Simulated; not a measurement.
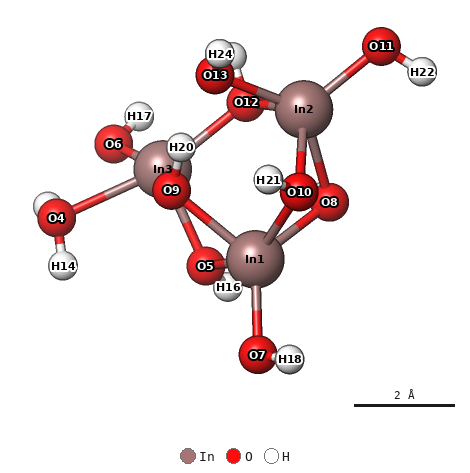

Figure 1. The structure as given in the input (ball-and-stick view, seen at a tilt; atoms are numbered from 1 in the order of the input). Sticks mark near contacts. Bond lengths as drawn: H–O 0.97 to 1.01 Å and In–O 2.00 to 2.34 Å.

In3H11O10 (charge +1): single-point calculation

In3H11O10, charge +1, multiplicity 6, computed with UKS wB97X-V/def2-TZVP.

Some settings of this run were made unusual or wrong on purpose. The geometry comes from this level: r2SCAN-D4/def2-SVP. Figures and captions count atoms from 1; the log counts them from 0 in places.

The program's output
```
Functional definition: wB97X-V
  name "wB97X-V"
  cite "Mardirossian & Head-Gordon, Phys. Chem. Chem. Phys. 16, 9904 (2014) doi:10.1039/C3CP54374A"
  cite "Becke, J. Chem. Phys. 107, 8554 (1997) doi:10.1063/1.475007"
  cite "Vydrov & Van Voorhis, J. Chem. Phys. 133, 244103 (2010) doi:10.1063/1.3521275"
  parameter omega = 0.3/bohr
  parameter cx = 0.167
  parameter cx1 = 0.603
  parameter cx2 = 1.194
  parameter css0 = 0.556
  parameter css1 = -0.257
  parameter cos0 = 1.219
  parameter cos1 = -1.850
  parameter b = 6.0
  parameter c = 0.01
  exchange = spin_sum(e_x_unif_sr(omega)*poly(b97_u_x, 1 - cx, cx1, cx2)) + cx*exact_x_sr(omega) + exact_x_lr(omega)
  correlation = spin_sum(e_c_pw_same_spin*poly(b97_u_same, css0, css1))
      + integral(e_c_pw_opposite_spin*poly(b97_u_opposite, cos0, cos1)) + vv10(b, c)
these checks for a lower state are left out or cut short: starts
1622 factors; integrals over basis functions are off by at most 8.8e-1 eV
1622 factors; integrals over basis functions are off by at most 1.0e-6 eV
mean field evaluation 1: about -36120.5987 eV, gradient 1.1e2 eV
mean field evaluation 2: about -36038.1013 eV, gradient 1.7e2 eV
mean field evaluation 4: about -36158.2054 eV, gradient 1.3e1 eV
mean field evaluation 8: about -36159.3477 eV, gradient 6.8e-1 eV
mean field evaluation 16: about -36159.4581 eV, gradient 1.6e-1 eV
mean field evaluation 32: about -36159.4620 eV, gradient 4.5e-3 eV
mean field -36159.46202765 eV, -1328.8357197525 hartree, gradient 1.8e-6 eV, S^2 8.763863; 0 other end points of the search recorded, 0 dependent functions left out
the calculation of the forces begins
reference -36159.46202943 eV, -1328.8357198177 hartree; 79, 74 occupied and 447, 452 virtual orbitals, 1622 factors
Total energy: -36159.46202943 eV, -1328.8357198177 hartree
Atom 0 at    -1.698159     0.465940    -0.786916 Å, force     3.408301     0.145351     1.507358 eV/Å
Atom 1 at     0.694234     2.063368     0.541802 Å, force    -1.247565    -4.140835    -2.702064 eV/Å
Atom 2 at     0.589315    -1.583764     0.319184 Å, force    -1.027779     2.973144    -2.206986 eV/Å
Atom 3 at     0.526133    -3.426283    -1.129211 Å, force    -0.154104    -0.535467     0.411046 eV/Å
Atom 4 at    -1.536112    -1.487383     0.265079 Å, force    -0.226003    -0.363958     0.313475 eV/Å
Atom 5 at     1.357505    -3.172372     1.308965 Å, force     1.161530    -3.845216     1.253774 eV/Å
Atom 6 at    -3.453771     0.287660    -1.726444 Å, force    -3.597910    -1.796647    -1.796766 eV/Å
Atom 7 at    -1.273850     1.317370     1.145985 Å, force     0.719027     0.556147     0.593933 eV/Å
Atom 8 at     0.235263    -0.375825    -1.349612 Å, force     0.171033     0.712227    -0.342737 eV/Å
Atom 9 at    -0.720665     2.377691    -1.145281 Å, force     0.864385     0.689522     0.496939 eV/Å
Atom 10 at     1.256579     3.633208     1.659861 Å, force     1.201935     1.744272     1.279654 eV/Å
Atom 11 at     1.179743     0.094643     1.523559 Å, force     0.174626     1.850869     0.564773 eV/Å
Atom 12 at     2.068743     1.385979    -0.874195 Å, force     0.050013     1.075138     0.545986 eV/Å
Atom 13 at    -0.405226    -3.592817    -1.340200 Å, force     0.075955    -0.063067    -0.161395 eV/Å
Atom 14 at     0.760666    -4.040994    -0.406053 Å, force    -0.197340    -0.182109    -0.886631 eV/Å
Atom 15 at    -2.130690    -1.715830     0.990681 Å, force     0.098480    -0.010861    -0.108939 eV/Å
Atom 16 at     1.637344    -2.978582     2.213171 Å, force     0.528981     0.168453     1.432521 eV/Å
Atom 17 at    -3.752643     1.164309    -2.008095 Å, force    -0.584775     1.264140    -0.477791 eV/Å
Atom 18 at    -1.164159     0.669625     1.857591 Å, force    -0.065192     0.115249    -0.029547 eV/Å
Atom 19 at     0.981207     0.305436    -1.424102 Å, force    -0.613451    -0.735028    -0.132815 eV/Å
Atom 20 at    -0.216160     2.392595    -1.972451 Å, force    -0.078929     0.088787     0.018539 eV/Å
Atom 21 at     0.467028     4.054679     2.028415 Å, force    -0.628145     0.702840     0.504745 eV/Å
Atom 22 at     2.130050     0.075751     1.717460 Å, force    -0.075680    -0.179480    -0.070483 eV/Å
Atom 23 at     2.467633     2.085585    -1.409185 Å, force     0.042608    -0.233470    -0.006587 eV/Å
Dipole moment:    -0.131549     0.262608     0.950082 e Å
Checks for a lower state left out: starts
```

This output came from the following input.

Input
```yaml
crystal:
  periodic: [false, false, false]
  atoms:
    - {symbol: In, position_ang: [-1.698159, 0.465940, -0.786916]}
    - {symbol: In, position_ang: [0.694234, 2.063368, 0.541802]}
    - {symbol: In, position_ang: [0.589315, -1.583764, 0.319184]}
    - {symbol: O, position_ang: [0.526133, -3.426283, -1.129211]}
    - {symbol: O, position_ang: [-1.536112, -1.487383, 0.265079]}
    - {symbol: O, position_ang: [1.357505, -3.172372, 1.308965]}
    - {symbol: O, position_ang: [-3.453771, 0.287660, -1.726444]}
    - {symbol: O, position_ang: [-1.273850, 1.317370, 1.145985]}
    - {symbol: O, position_ang: [0.235263, -0.375825, -1.349612]}
    - {symbol: O, position_ang: [-0.720665, 2.377691, -1.145281]}
    - {symbol: O, position_ang: [1.256579, 3.633208, 1.659861]}
    - {symbol: O, position_ang: [1.179743, 0.094643, 1.523559]}
    - {symbol: O, position_ang: [2.068743, 1.385979, -0.874195]}
    - {symbol: H, position_ang: [-0.405226, -3.592817, -1.340200]}
    - {symbol: H, position_ang: [0.760666, -4.040994, -0.406053]}
    - {symbol: H, position_ang: [-2.130690, -1.715830, 0.990681]}
    - {symbol: H, position_ang: [1.637344, -2.978582, 2.213171]}
    - {symbol: H, position_ang: [-3.752643, 1.164309, -2.008095]}
    - {symbol: H, position_ang: [-1.164159, 0.669625, 1.857591]}
    - {symbol: H, position_ang: [0.981207, 0.305436, -1.424102]}
    - {symbol: H, position_ang: [-0.216160, 2.392595, -1.972451]}
    - {symbol: H, position_ang: [0.467028, 4.054679, 2.028415]}
    - {symbol: H, position_ang: [2.130050, 0.075751, 1.717460]}
    - {symbol: H, position_ang: [2.467633, 2.085585, -1.409185]}
basis:
  gaussian: {orbitals: def2-TZVP, fitting: {mean_field: def2-universal-jkfit}}
total_charge: 1
magnetization: {spin_polarized: true, initial_magnetization: 5}
hamiltonian: {xc: {name: wB97X-V}}
scf: {omitted_lower_state_checks: [starts]}
output: {forces: true}
```

Run as:
```bash
dft run in.yaml --threads 2 --pin off --events-out ev --progress --plain --max-ram 32768MiB --backend cuda --devices 0, --max-vram 18GiB
```

Outcome

```tsv
quantity	value
outcome	converged
total energy	−36159.4620 eV
⟨S²⟩	8.764
SCF solution under orbital rotations	stable
largest force (length of the vector)	5.099 eV/Å
hardware	2 CPU threads, shared host
wall time	41 s (CPU time 50 s)
peak memory	1.6 GiB
```

Diagnosis

This input holds a deliberate fault: spin. The run converged all the same; its numbers are those of the faulty input and shouldn't be used.

Hardware used: one NVIDIA H100 GPU, with 2 threads of AMD EPYC 7R13. The machine and GPU were shared, and the program was a development build.
